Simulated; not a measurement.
# La₃InN: phonons at three volumes

La₃InN in the cubic space group Pm3̄m, with a = 5.065 Å. Phonons computed with PBEsol in the unnamed code at this volume V and at 0.97 and 1.03 V.

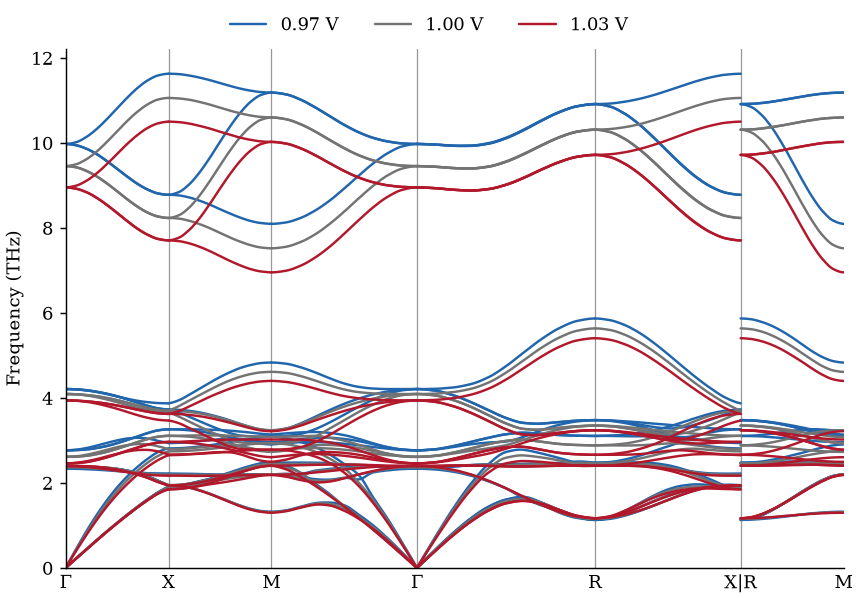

From 97 to 103 % of the volume the highest frequency goes from 11.63 THz to 10.50 THz. Not every branch softens on expansion: branch 5 between Γ and R, about 20 % of the way from Γ hardens.

Wall times in the study that this comes from, which may hold more runs than are used here (unnamed code, PBEsol, La3InN, 5 atoms, cutoff 420 eV), all on 4 threads of Intel Xeon Platinum 8581C at 2.10GHz (Emerald Rapids), shared host:

| run | k-mesh | q-mesh | runs | wall time |
| --- | --- | --- | --- | --- |
| SCF | 4×4×4 | – | 1 | 0.89 s |
| cell relaxation | 8×8×8 | – | 2 | 8 to 11 s each |
| DFPT phonons | 8×8×8 | – | 1 | 59 s |
| DFPT phonons | 8×8×8 | 2×2×2 | 3 | 4.2 to 4.5 min each |
| SCF | 8×8×8 | – | 2 | 2 s each |
